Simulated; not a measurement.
# Single-point calculation, with input and output: C₂H₇B₂F

C₂H₇B₂F, computed with RKS wB97X-V/def2-TZVPP.

The geometry comes from this level: PBE0-D4/def2-TZVP.

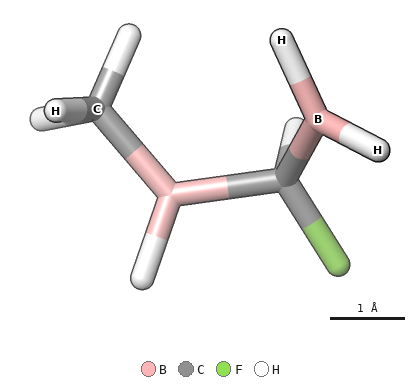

Fig. 1: The input geometry (stick view, seen at a tilt).

Input file
```yaml
crystal:
  periodic: [false, false, false]
  atoms:
    - {symbol: B, position_ang: [1.481537, -0.329514, 0.914142]}
    - {symbol: C, position_ang: [-0.022821, -0.668806, 0.938323]}
    - {symbol: F, position_ang: [-0.546633, -0.901324, 2.206975]}
    - {symbol: B, position_ang: [-0.863415, 0.333685, 0.080252]}
    - {symbol: C, position_ang: [-0.600284, 0.564999, -1.433747]}
    - {symbol: H, position_ang: [2.080312, -0.149791, 1.930358]}
    - {symbol: H, position_ang: [2.032526, -0.242247, -0.142256]}
    - {symbol: H, position_ang: [-0.094758, -1.611721, 0.353946]}
    - {symbol: H, position_ang: [-1.732285, 0.935455, 0.643859]}
    - {symbol: H, position_ang: [-0.256339, 1.599979, -1.566428]}
    - {symbol: H, position_ang: [0.136662, -0.094770, -1.894240]}
    - {symbol: H, position_ang: [-1.537601, 0.509056, -1.997182]}
basis:
  gaussian: {orbitals: def2-TZVPP}
hamiltonian: {xc: {name: wB97X-V}}
output: {orbitals: {seedname: orbitals}}
```

Run on 4 threads of Arm Neoverse V1, 23 GiB of memory available, shared host.

Launched with:
```bash
dft run in.yaml --threads 4 --pin off --events-out ev --progress --plain --max-ram 10444MiB
```

The program's output
```
Functional definition: wB97X-V
  name "wB97X-V"
  cite "Mardirossian & Head-Gordon, Phys. Chem. Chem. Phys. 16, 9904 (2014) doi:10.1039/C3CP54374A"
  cite "Becke, J. Chem. Phys. 107, 8554 (1997) doi:10.1063/1.475007"
  cite "Vydrov & Van Voorhis, J. Chem. Phys. 133, 244103 (2010) doi:10.1063/1.3521275"
  parameter omega = 0.3/bohr
  parameter cx = 0.167
  parameter cx1 = 0.603
  parameter cx2 = 1.194
  parameter css0 = 0.556
  parameter css1 = -0.257
  parameter cos0 = 1.219
  parameter cos1 = -1.850
  parameter b = 6.0
  parameter c = 0.01
  exchange = spin_sum(e_x_unif_sr(omega)*poly(b97_u_x, 1 - cx, cx1, cx2)) + cx*exact_x_sr(omega) + exact_x_lr(omega)
  correlation = spin_sum(e_c_pw_same_spin*poly(b97_u_same, css0, css1))
      + integral(e_c_pw_opposite_spin*poly(b97_u_opposite, cos0, cos1)) + vv10(b, c)
1267 factors; their error is unknown
344 factors; integrals over basis functions are off by at most 1.0e-5 eV
mean field evaluation 1: about -6253.8810 eV, gradient 4.0e1 eV
mean field evaluation 2: about -6256.0122 eV, gradient 2.7e1 eV
mean field evaluation 4: about -6257.4027 eV, gradient 2.2e0 eV
mean field evaluation 8: about -6257.4200 eV, gradient 5.9e-2 eV
mean field evaluation 16: about -6257.4047 eV, gradient 1.0e-4 eV
mean field -6257.40467499 eV, -229.9553803848 hartree, gradient 2.8e-5 eV, S^2 0.000000; 0 other end points of the search recorded, 0 dependent functions left out
reference -6257.40467266 eV, -229.9553802992 hartree; 19, 19 occupied and 234, 234 virtual orbitals, 1267 factors
Total energy: -6257.40467266 eV, -229.9553802992 hartree
```

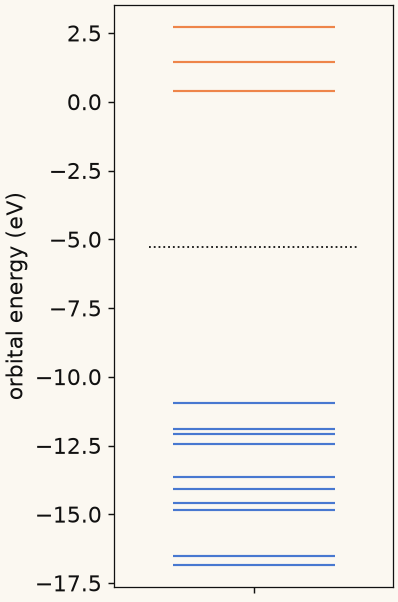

Fig. 2: Orbital energies near the frontier; the dotted line parts filled from empty levels, and levels within 0.02 eV of each other stand side by side. Highest filled −10.96 eV, lowest empty 0.40 eV, 11.36 eV apart.

Key numbers

```csv
quantity,value
outcome,converged
total energy,−6257.4047 eV
SCF solution under orbital rotations,stable
HOMO,−10.96 eV
LUMO,0.40 eV
wall time,9 s (CPU time 31 s)
peak memory,0.66 GiB
```
